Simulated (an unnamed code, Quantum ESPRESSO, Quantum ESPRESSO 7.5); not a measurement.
**Charging Pd(100), 5 layers**

How does the Fermi level of Pd(100), 5 layers move as charge is added against a counter-electrode?

Calculated with Quantum ESPRESSO 7.5; plane-wave DFT, PBE, GBRV ultrasoft pseudopotentials (geometry by the unnamed code with PAW datasets; geometry under PBE).

**What experiment says.**

“Anisotropic work function of elemental crystals” (2019, arxiv:1902.07811) quotes from earlier work for Pd (clean (100) face): work function (clean (100) face) 5.48 eV.

**1. Starting point**

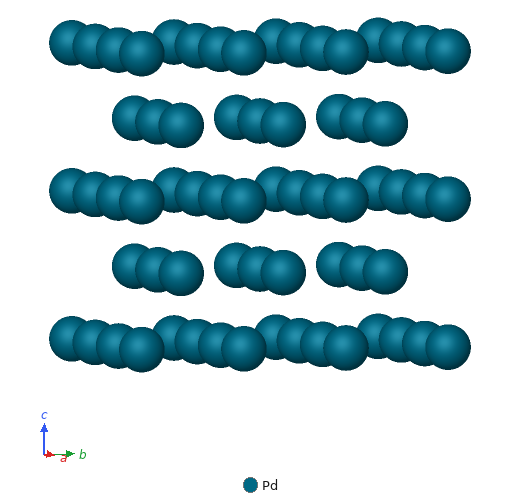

Start, viewed from the side, with the c axis up; palladium blue. 3×3×1 cells are drawn. Some periodic images of atoms are drawn too.

The cell holds 5 atoms: 5 Pd. Cell: a = 2.751 Å, b = 2.751 Å, c = 22.780 Å, α = 90.0°, β = 90.0°, γ = 90.0°. It derives from Pd. Vacuum lies along c.

**2. Relaxation with the unnamed code**

The geometry comes first, from a plane-wave PAW code, so that the later runs on this slab share one structure.

input.yaml

```yaml
crystal:
  lattice:
    - [2.7506453788, 0.0, 0.0]
    - [0.0, 2.7506453788, 0.0]
    - [0.0, 0.0, 22.78]
  atoms:
    - { symbol: Pd, position: [0.0, 0.0, 0.3292361721] }
    - { symbol: Pd, position: [0.5, 0.5, 0.414618086] }
    - { symbol: Pd, position: [0.0, 0.0, 0.5] }
    - { symbol: Pd, position: [0.5, 0.5, 0.585381914] }
    - { symbol: Pd, position: [0.0, 0.0, 0.6707638279] }
kpoints:
  mp_grid: { grid: [10, 10, 1] }
hamiltonian:
  xc: pbe
scf:
  occupations: { method: fermi_dirac, width: 0.1 }
  convergence: { dr2_threshold: 1.0e-08 }
efield:
  axis: 3
  dipole_correction: true
  ramp_position: 0.97
  ramp_width: 0.04
relax:
  f_tol: 0.01
  constraints: [{ sites: [0, 1, 2] }]
output:
  write_potential: true
  write_density: true
  volumetric_format: npy
```

Run with:

```console
> dft run input.yaml --threads 4 --pin off --max-ram 8192MiB --backend cpu --events-out ev --progress --plain --runs-dir out
```

Numbers of over 12 decimals in the logs are rounded to 6 here.

Output:

```text
Engine: dft, aarch64-unknown-linux-gnu
Pseudopotentials: kind: paw
Pseudopotential: Pd, paw, valence charge 18, recommended cutoff 420 eV (normal), Pd.paw
Functional definition: PBE
  parameter kappa = 0.804
  parameter beta = 0.066725
  exchange = pbe_x(kappa = kappa, mu = beta*pi^2/3)
  correlation = pbe_c(beta = beta)
Crystal: 5 atoms, lattice volume = 172.355 Å³
Basis set: ecut = 420 eV, 3433 PW (Γ), exchange–correlation on 40×40×320 points (8 copies of the dense FFT grid, shifted against one another)
Bands: 54, of which v1, the nominal top of the filled ones, is band 45 counted from 1 (44 counted from 0)
Symmetry: 8 space group operations
k-points: 21 of 100
Non-local potential: Pd, projectors of the file, l = 0: 2, l = 1: 2, l = 2: 2, l = 3: 1
PAW form: soft (Blöchl's): semilocal exchange-correlation on the pseudo side does not see the compensation charge
PAW one-centre angular grid: Pd, 590 points (default); XC on 64 Gauss nodes
Initial density: superposition of atomic densities (neutral atoms: chi_scale 0, normalization atom), corrected by the library's trained network
Initial wavefunctions: pseudopotential atomic-orbital guess
Functional: x = pbe(κ = 0.804, μ = 0.219515), c = pbe(β = 0.066725)
SCF iter   1: F=—  HF=-34862.999746 eV  |F-HF|=—  |Δ(HF+E_count)|=         —  Δρ=1.17e-2  dr2=1.99e0  ethr=1.77e-3  p=-0.000 e·Å  D=-4.15e-4 V/Å  ΔV_dip=0.01 eV  dr2_dipole=2.97e-4  V_vac-E_F(+/−)=4.76/4.75 eV  ⟨swp⟩=7.4  Hψ=4634  notcnv=0  defer=8
efield: sawtooth ramp at fractional position 0.9700 (set: `efield.ramp_position`, or a place that a band, a saddle search or an elastic batch's reference lends), width 0.0400; the density the first Hamiltonian is built on has a dipole p = -0.000 e·Å; the dipole correction subtracts the counter field D = -4.15e-4 V/Å, which shifts the + side's vacuum level by +0.01 eV against the − side's; the planar-averaged density in the ramp window peaks in size at 2.9e-5 e/Å³
preconditioner: auto → LDOS  [metal: Δε(μ)=0.038 eV  Ē_g=6.851 eV  σ=0.100 eV  W_gap=0.10  n_scr=44 (ndim 8)  ℏωp=20.0 eV  f_vac=0.523  D(μ)=9.41/eV (n_scr^D=82)  β→1.0]
SCF iter   2: F=—  HF=-34862.968808 eV  |F-HF|=—  |Δ(HF+E_count)|=   3.09e-2  Δρ=7.17e-3  dr2=1.86e-1  ethr=1.77e-3  p=0.000 e·Å  D=5.36e-5 V/Å  ΔV_dip=-0.00 eV  dr2_dipole=4.41e-7  V_vac-E_F(+/−)=5.14/5.14 eV  ⟨swp⟩=2.3  Hψ=1439  notcnv=0  defer=33
SCF iter   3: F=—  HF=-34862.959643 eV  |F-HF|=—  |Δ(HF+E_count)|=   9.16e-3  Δρ=2.47e-3  dr2=1.04e-1  ethr=2.07e-4  p=0.000 e·Å  D=1.56e-5 V/Å  ΔV_dip=-0.00 eV  dr2_dipole=3.73e-6  V_vac-E_F(+/−)=4.99/4.99 eV  ⟨swp⟩=2.2  Hψ=1730  notcnv=0  defer=33
SCF iter   4: F=—  HF=-34862.956683 eV  |F-HF|=—  |Δ(HF+E_count)|=   2.96e-3  Δρ=6.22e-4  dr2=1.17e-3  ethr=1.15e-4  p=0.000 e·Å  D=5.54e-5 V/Å  ΔV_dip=-0.00 eV  dr2_dipole=1.48e-5  V_vac-E_F(+/−)=5.07/5.07 eV  ⟨swp⟩=1.5  Hψ=1123  notcnv=0  defer=33
SCF iter   5: F=—  HF=-34862.957073 eV  |F-HF|=—  |Δ(HF+E_count)|=   3.91e-4  Δρ=3.19e-4  dr2=3.16e-4  ethr=1.30e-6  p=0.000 e·Å  D=2.36e-5 V/Å  ΔV_dip=-0.00 eV  dr2_dipole=2.62e-6  V_vac-E_F(+/−)=5.07/5.07 eV  ⟨swp⟩=2.0  Hψ=1691  notcnv=0  defer=33
SCF iter   6: F=—  HF=-34862.957119 eV  |F-HF|=—  |Δ(HF+E_count)|=   4.63e-5  Δρ=1.69e-4  dr2=9.36e-5  ethr=3.51e-7  p=0.000 e·Å  D=5.49e-6 V/Å  ΔV_dip=-0.00 eV  dr2_dipole=8.63e-8  V_vac-E_F(+/−)=5.07/5.07 eV  ⟨swp⟩=2.3  Hψ=1601  notcnv=0  defer=33
SCF iter   7: F=—  HF=-34862.957162 eV  |F-HF|=—  |Δ(HF+E_count)|=   4.25e-5  Δρ=8.10e-5  dr2=2.08e-5  ethr=1.04e-7  p=0.000 e·Å  D=2.63e-7 V/Å  ΔV_dip=-0.00 eV  dr2_dipole=1.23e-8  V_vac-E_F(+/−)=5.07/5.07 eV  ⟨swp⟩=1.5  Hψ=1333  notcnv=0  defer=33
SCF iter   8: F=—  HF=-34862.957162 eV  |F-HF|=—  |Δ(HF+E_count)|=   3.75e-7  Δρ=2.29e-5  dr2=2.64e-6  ethr=2.31e-8  p=0.000 e·Å  D=1.85e-6 V/Å  ΔV_dip=-0.00 eV  dr2_dipole=8.05e-9  V_vac-E_F(+/−)=5.07/5.07 eV  ⟨swp⟩=2.2  Hψ=1583  notcnv=0  defer=33
SCF iter   9: F=—  HF=-34862.957155 eV  |F-HF|=—  |Δ(HF+E_count)|=   6.38e-6  Δρ=7.64e-6  dr2=1.15e-7  ethr=2.94e-9  p=0.000 e·Å  D=1.04e-6 V/Å  ΔV_dip=-0.00 eV  dr2_dipole=7.36e-9  V_vac-E_F(+/−)=5.07/5.07 eV  ⟨swp⟩=2.0  Hψ=1628  notcnv=0  defer=29
SCF iter  10: F=-34862.957156 eV  HF=-34862.957156 eV  |F-HF|=4.04e-8  |Δ(HF+E_count)|=   4.64e-7  Δρ=2.03e-6  dr2=6.50e-9  ethr=1.11e-11  p=0.000 e·Å  D=1.60e-6 V/Å  ΔV_dip=-0.00 eV  dr2_dipole=4.32e-10  V_vac-E_F(+/−)=5.07/5.07 eV  ⟨swp⟩=8.0  Hψ=8597  notcnv=0
SCF 1 converged in 10 iterations: F = -34862.957156 eV  dr2 = 6.50e-9
  greatest PAW one-centre occupation: 0.999 electrons in one spin orbital (limit 2), on the Pd atom at site 0 (counted from 0), in its partial waves of l = 0
relax step   1: F+E_penalty+E_count = -34862.95715568 eV  Δ(F+E_penalty+E_count) = +0.000e0 eV  max|allowed force component| = 2.186e-1 eV/Å  Δτ_max = 0.0000 Å  (10 SCF iters, accepted)
Initial density: handed on by an earlier stage of this run
Initial wavefunctions: those handed on with the density
iter 1 solved again at ethr=2.76e-4 eV; its pass at ethr=3.10e-3 eV (dr2=2.48e-1 eV) is discarded
SCF iter   1: F=—  HF=-34863.005778 eV  |F-HF|=—  |Δ(HF+E_count)|=         —  Δρ=9.23e-3  dr2=3.17e-1  ethr=2.76e-4  p=-0.000 e·Å  D=-1.37e-6 V/Å  ΔV_dip=0.00 eV  dr2_dipole=6.23e-2  V_vac-E_F(+/−)=5.10/5.10 eV  ⟨swp⟩=1.6  Hψ=4223  notcnv=0  defer=35
efield: sawtooth ramp at fractional position 0.9700 (set: `efield.ramp_position`, or a place that a band, a saddle search or an elastic batch's reference lends), width 0.0400; the density the first Hamiltonian is built on has a dipole p = -0.000 e·Å; the dipole correction subtracts the counter field D = -1.37e-6 V/Å, which shifts the + side's vacuum level by +0.00 eV against the − side's; the planar-averaged density in the ramp window peaks in size at 5.1e-6 e/Å³
eigensolver tolerance schedule calibrated: the retry pair's looser diagonalisation under-reported the residual by θ = 0.22 (0.21/decade); ethr = c·dr2/N_el runs at the constant in force after the calibration composes with the one it found (an armed cap, an earlier calibration), c = 2.4e-2
preconditioner: auto → LDOS  [metal: Δε(μ)=0.017 eV  Ē_g=6.947 eV  σ=0.100 eV  W_gap=0.04  n_scr=44 (ndim 8)  ℏωp=20.0 eV  f_vac=0.517  D(μ)=9.56/eV (n_scr^D=82)  β→1.0]
SCF iter   2: F=—  HF=-34863.011322 eV  |F-HF|=—  |Δ(HF+E_count)|=   5.54e-3  Δρ=6.83e-3  dr2=2.17e-1  ethr=8.28e-5  p=0.011 e·Å  D=1.12e-2 V/Å  ΔV_dip=-0.25 eV  dr2_dipole=2.77e-2  V_vac-E_F(+/−)=4.81/5.07 eV  ⟨swp⟩=3.0  Hψ=2332  notcnv=0  defer=35
[...]
SCF iter   8: F=—  HF=-34862.970925 eV  |F-HF|=—  |Δ(HF+E_count)|=   2.64e-7  Δρ=2.82e-5  dr2=3.29e-6  ethr=2.79e-9  p=-0.001 e·Å  D=-7.81e-4 V/Å  ΔV_dip=0.02 eV  dr2_dipole=5.64e-8  V_vac-E_F(+/−)=5.09/5.07 eV  ⟨swp⟩=2.0  Hψ=1631  notcnv=0  defer=35
SCF iter   9: F=—  HF=-34862.970926 eV  |F-HF|=—  |Δ(HF+E_count)|=   1.00e-7  Δρ=8.27e-6  dr2=2.08e-7  ethr=8.59e-10  p=-0.001 e·Å  D=-7.90e-4 V/Å  ΔV_dip=0.02 eV  dr2_dipole=1.84e-8  V_vac-E_F(+/−)=5.09/5.07 eV  ⟨swp⟩=2.1  Hψ=1703  notcnv=0  defer=35
SCF iter  10: F=—  HF=-34862.970926 eV  |F-HF|=—  |Δ(HF+E_count)|=   1.37e-7  Δρ=2.64e-6  dr2=1.95e-8  ethr=5.43e-11  p=-0.001 e·Å  D=-7.86e-4 V/Å  ΔV_dip=0.02 eV  dr2_dipole=2.05e-9  V_vac-E_F(+/−)=5.09/5.07 eV  ⟨swp⟩=3.0  Hψ=1905  notcnv=0  defer=35
SCF iter  11: F=-34862.970926 eV  HF=-34862.970926 eV  |F-HF|=2.34e-9  |Δ(HF+E_count)|=   1.65e-8  Δρ=6.49e-7  dr2=2.46e-9  ethr=2.61e-12  p=-0.001 e·Å  D=-7.86e-4 V/Å  ΔV_dip=0.02 eV  dr2_dipole=2.87e-11  V_vac-E_F(+/−)=5.09/5.07 eV  ⟨swp⟩=8.7  Hψ=6925  notcnv=0
SCF 2 converged in 11 iterations: F = -34862.970926 eV  dr2 = 2.46e-9
relax step   2: F+E_penalty+E_count = -34862.97092573 eV  Δ(F+E_penalty+E_count) = -1.377e-2 eV  max|allowed force component| = 7.370e-2 eV/Å  Δτ_max = 0.1409 Å  (11 SCF iters, accepted)
SCF iter   1: F=—  HF=-34862.974949 eV  |F-HF|=—  |Δ(HF+E_count)|=         —  Δρ=2.72e-3  dr2=5.93e-2  ethr=2.10e-4  p=-0.001 e·Å  D=-7.86e-4 V/Å  ΔV_dip=0.02 eV  dr2_dipole=2.18e-2  V_vac-E_F(+/−)=5.08/5.06 eV  ⟨swp⟩=3.2  Hψ=2287  notcnv=0  defer=35
efield: sawtooth ramp at fractional position 0.9700 (set: `efield.ramp_position`, or a place that a band, a saddle search or an elastic batch's reference lends), width 0.0400; the density the first Hamiltonian is built on has a dipole p = -0.001 e·Å; the dipole correction subtracts the counter field D = -7.86e-4 V/Å, which shifts the + side's vacuum level by +0.02 eV against the − side's; the planar-averaged density in the ramp window peaks in size at 2.3e-6 e/Å³
preconditioner: auto → LDOS  [metal: Δε(μ)=0.019 eV  Ē_g=6.949 eV  σ=0.100 eV  W_gap=0.05  n_scr=44 (ndim 8)  ℏωp=20.0 eV  f_vac=0.517  D(μ)=9.59/eV (n_scr^D=82)  β→1.0]
SCF iter   2: F=—  HF=-34862.974501 eV  |F-HF|=—  |Δ(HF+E_count)|=   4.47e-4  Δρ=1.72e-3  dr2=1.35e-2  ethr=6.59e-5  p=-0.003 e·Å  D=-3.05e-3 V/Å  ΔV_dip=0.07 eV  dr2_dipole=1.76e-3  V_vac-E_F(+/−)=5.14/5.07 eV  ⟨swp⟩=2.0  Hψ=1801  notcnv=0  defer=35
SCF iter   3: F=—  HF=-34862.972407 eV  |F-HF|=—  |Δ(HF+E_count)|=   2.09e-3  Δρ=5.90e-4  dr2=1.49e-3  ethr=1.49e-5  p=0.000 e·Å  D=2.01e-5 V/Å  ΔV_dip=-0.00 eV  dr2_dipole=1.03e-4  V_vac-E_F(+/−)=5.07/5.07 eV  ⟨swp⟩=2.0  Hψ=1745  notcnv=0  defer=35
SCF iter   4: F=—  HF=-34862.972208 eV  |F-HF|=—  |Δ(HF+E_count)|=   1.98e-4  Δρ=1.65e-4  dr2=5.55e-5  ethr=1.66e-6  p=-0.000 e·Å  D=-4.14e-4 V/Å  ΔV_dip=0.01 eV  dr2_dipole=2.83e-6  V_vac-E_F(+/−)=5.08/5.07 eV  ⟨swp⟩=2.1  Hψ=1595  notcnv=0  defer=35
SCF iter   5: F=—  HF=-34862.972270 eV  |F-HF|=—  |Δ(HF+E_count)|=   6.14e-5  Δρ=3.66e-5  dr2=9.86e-6  ethr=6.17e-8  p=-0.001 e·Å  D=-5.44e-4 V/Å  ΔV_dip=0.01 eV  dr2_dipole=2.26e-6  V_vac-E_F(+/−)=5.08/5.07 eV  ⟨swp⟩=2.2  Hψ=1736  notcnv=0  defer=35
SCF iter   6: F=—  HF=-34862.972260 eV  |F-HF|=—  |Δ(HF+E_count)|=   1.01e-5  Δρ=1.91e-5  dr2=1.37e-6  ethr=1.10e-8  p=-0.001 e·Å  D=-5.68e-4 V/Å  ΔV_dip=0.01 eV  dr2_dipole=1.88e-8  V_vac-E_F(+/−)=5.08/5.07 eV  ⟨swp⟩=1.6  Hψ=1265  notcnv=0  defer=35
SCF iter   7: F=—  HF=-34862.972260 eV  |F-HF|=—  |Δ(HF+E_count)|=   8.22e-7  Δρ=8.28e-6  dr2=3.64e-7  ethr=1.52e-9  p=-0.001 e·Å  D=-5.94e-4 V/Å  ΔV_dip=0.01 eV  dr2_dipole=4.60e-10  V_vac-E_F(+/−)=5.08/5.07 eV  ⟨swp⟩=1.9  Hψ=1344  notcnv=0  defer=35
SCF iter   8: F=—  HF=-34862.972260 eV  |F-HF|=—  |Δ(HF+E_count)|=   3.24e-8  Δρ=3.66e-6  dr2=6.30e-8  ethr=4.05e-10  p=-0.001 e·Å  D=-6.07e-4 V/Å  ΔV_dip=0.01 eV  dr2_dipole=1.98e-9  V_vac-E_F(+/−)=5.08/5.07 eV  ⟨swp⟩=1.6  Hψ=1173  notcnv=0  defer=35
SCF iter   9: F=-34862.972261 eV  HF=-34862.972261 eV  |F-HF|=1.68e-8  |Δ(HF+E_count)|=   4.14e-8  Δρ=1.36e-6  dr2=5.61e-9  ethr=1.11e-11  p=-0.001 e·Å  D=-6.07e-4 V/Å  ΔV_dip=0.01 eV  dr2_dipole=4.04e-12  V_vac-E_F(+/−)=5.08/5.07 eV  ⟨swp⟩=7.9  Hψ=7660  notcnv=0
SCF 3 converged in 9 iterations: F = -34862.972261 eV  dr2 = 5.61e-9
relax step   3: F+E_penalty+E_count = -34862.97226055 eV  Δ(F+E_penalty+E_count) = -1.335e-3 eV  max|allowed force component| = 2.325e-3 eV/Å  Δτ_max = 0.0351 Å  (9 SCF iters, accepted)
NSCF: frozen V_eff on 21 k-points
the band table was solved once a step of the walk had ended and its energy, with any forces and stress, was formed, with the checks that follow a solve (5879 applications of the Hamiltonian). They found nothing against the state; the energy, forces and stress were not computed again (output.eigenvalues in the input reference)
WARN: The output density's exchange-correlation potential varies sharply where the density is thin. Do not read a vacuum level from v_tot or v_xc, or from such a field of the output density. On a cell that repeats whose density bears no net charge and no dipole along the vacuum's axis use v_es (v_loc + v_h of the components); under efield.dipole_correction with no amplitude use v_es + v_field, which holds any externa [...]
SCF converged after 9 iterations
Free energy (F): -34862.972261 eV
Harris-Foulkes:  -34862.972261 eV  (|F-HF|=1.68e-8)
Internal energy: -34862.663692 eV  (E = F + TS)
E sigma→0 (E₀):  -34862.817976 eV
Entropy (-TS):   -0.308569 eV (-61.714 meV/atom)
Fermi energy:    5.586052 eV
Dipole field:    D = -0.000604 V/Å  (p = -0.000576 e·Å, saw-weighted, corrected)
Work function:   Φ+ = 5.0847 eV   Φ− = 5.0709 eV
Levels:          The Fermi level and band energies are counted from a zero that moves with the ramp; work functions are not
--- Per-component energies (eV) ---
  E_band       = -1942.017987
  E_kinetic    = 2567.579720
  E_local      = -129564.831125  (includes V_loc(G=0)·N_el)
  E_nonlocal   = 1087.933960
  E_hartree    = 63335.568751
  E_xc         = -840.834040
  E_vxc        = -1054.497415  (∫ρ·V_xc dr)
  E_paw        = -18752.601265  (= ΣΔE_a)
  E_vpaw       = -1649.350745  (= ΣTr[D̂ρ^β])
  E_aug_tail   = 0.001118  (compensation charges beyond the density's cutoff)
  E_efield     = 0.000000  (sawtooth field / dipole correction)
  E_vefield    = 0.014256  (∫n·V_field dr)
  E_ewald      = 47304.519188
  E_smearing   = -0.308569  (= −TS)
  E_closure    = 0.000000  (closes the sum)
  Σ components = -34862.972261   (vs F -34862.972261, Δ=0.00e0)
--- Forces (eV/Å), atoms counted from 1 ---
  atom   1  Pd    -0.00000000     0.00000000    -0.21427499
  atom   2  Pd    -0.00000000     0.00000000    -0.10965427
  atom   3  Pd    -0.00000000     0.00000000     0.31940539
  atom   4  Pd    -0.00000000     0.00000000     0.00219981
  atom   5  Pd    -0.00000000     0.00000000     0.00232524
  max |Σ_I F_I| component: 1.18e-6 eV/Å
--- Band table (eV; the first three rows and the last of 21) ---
  k-point 0: bands = [... 41 lower, 5.1558, 5.2144, 5.2580, 5.2580, 5.4914, 5.5691, 5.7189, 5.7189, ... 5 higher]
  k-point 1: bands = [... 41 lower, 4.8962, 4.9741, 5.0660, 5.3549, 5.3853, 5.5120, 5.7414, 5.9013, ... 5 higher]
  k-point 2: bands = [... 41 lower, 4.5693, 4.7650, 5.1286, 5.1578, 5.3032, 5.5979, 5.6691, 6.7601, ... 5 higher]
  k-point 20: bands = [... 41 lower, 5.8847, 5.9599, 6.2225, 6.2634, 9.8231, 9.8231, 11.6593, 11.6593, ... 5 higher]
--- Relaxed structure (3 steps of the walk, 3 accepted, 0 SCFs on fresh bases) ---
  F+E_penalty+E_count = -34862.97226055 eV   max|allowed force component| = 2.325e-3 eV/Å
  atoms:
    - { symbol: Pd, position: [0.0, 0.0, 0.3292361721] }
    - { symbol: Pd, position: [0.5, 0.5, 0.414618086] }
    - { symbol: Pd, position: [0.0, 0.0, 0.5] }
    - { symbol: Pd, position: [0.5, 0.5, 0.588255] }
    - { symbol: Pd, position: [0, 0.0, 0.675405] }
```

Wall time 14 s (4 threads of Arm Neoverse V2, shared host); peak memory 0.61 GiB.

Step by step:

```csv
step,energy less that of the first step (eV),largest force component (eV/Å)
1,0.0000,0.2186
2,-0.0138,0.0737
3,-0.0151,0.0023
```

Forces are held to the 8 operations that the run works with; a distortion that breaks them can't arise in this run.

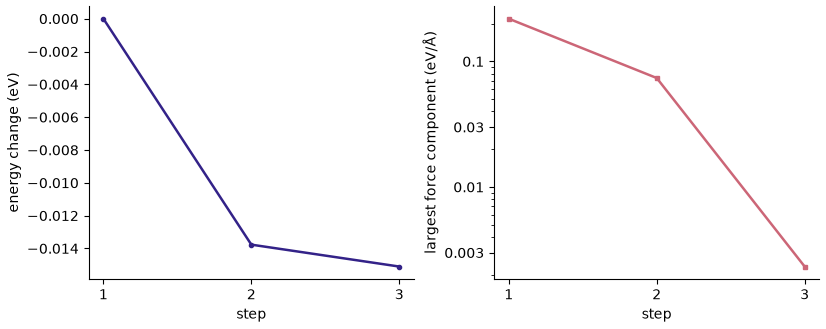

Energy and largest force along the relaxation.

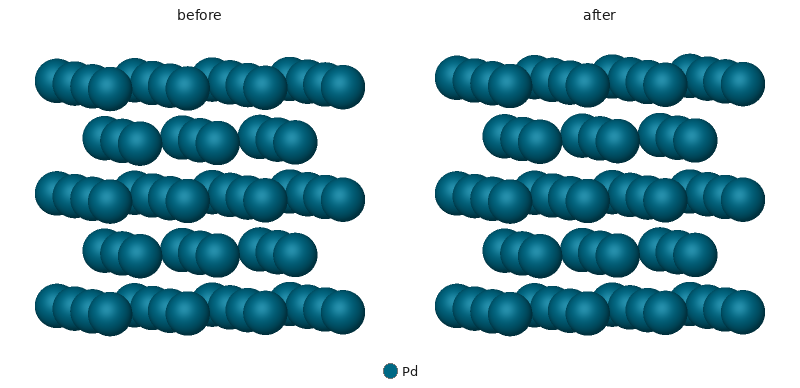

Before and after, at one scale.

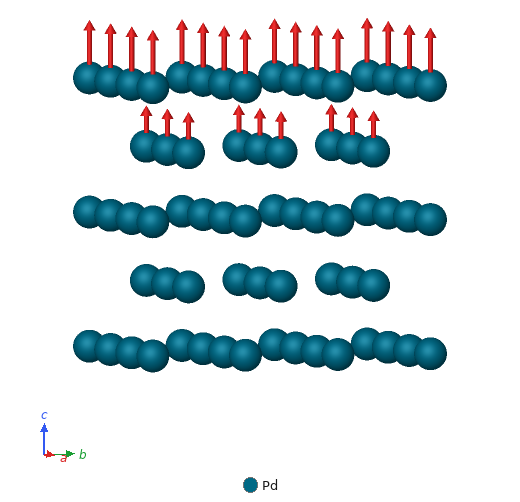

Displacements in the relaxation, exaggerated; the longest in the cell stands for 0.11 Å. 3×3×1 cells are drawn. Some periodic images of atoms are drawn too.

The atoms that moved most (Å):

```csv
atom,dx,dy,dz,length
Pd5,0.000,0.000,0.106,0.106
Pd4,0.000,0.000,0.065,0.065
```

The relaxed structure:

```cif
data_structure
_symmetry_space_group_name_H-M 'P 1'
_symmetry_Int_Tables_number 1
_cell_length_a 2.7506
_cell_length_b 2.7506
_cell_length_c 22.7800
_cell_angle_alpha 90.000
_cell_angle_beta 90.000
_cell_angle_gamma 90.000
_cell_volume 172.35
loop_
_atom_site_label
_atom_site_type_symbol
_atom_site_fract_x
_atom_site_fract_y
_atom_site_fract_z
_atom_site_occupancy
Pd1 Pd 0.00000 0.00000 0.32924 1
Pd2 Pd 0.50000 0.50000 0.41462 1
Pd3 Pd 0.00000 0.00000 0.50000 1
Pd4 Pd 0.50000 0.50000 0.58826 1
Pd5 Pd 0.00000 0.00000 0.67541 1
```

The relaxation lowers the energy by 3 meV an atom. Held were the atoms numbered 1, 2 and 3; the forces quoted are those on the free ones.

This step gave:

* free energy: -34862.9723 eV
* energy at zero smearing: -34862.8180 eV
* smearing term TS: 0.3086 eV
* Fermi energy: 5.586 eV
* symmetry operations: 8
* work function of the upper face: 5.085 eV
* work function of the lower face: 5.071 eV
* dipole along the normal: -5.76e-4 e·Å

(Continued in part 2 of 6.)

[Logs are printed without paths, hosts, clocks, repeated set-up lines and the standing remarks that a program may print on its own settings, such as how far it seeks lower states.]

[Hosts, paths, dates, database ids (printed as entryN), source tags and the programs' standing remarks are cut or masked in the printed files.]

[Maps of the electrostatic potential energy from the unnamed code leave out the sawtooth potential of an applied field or a dipole correction, so their vacuum need not be flat; planar profiles and work functions include it.]
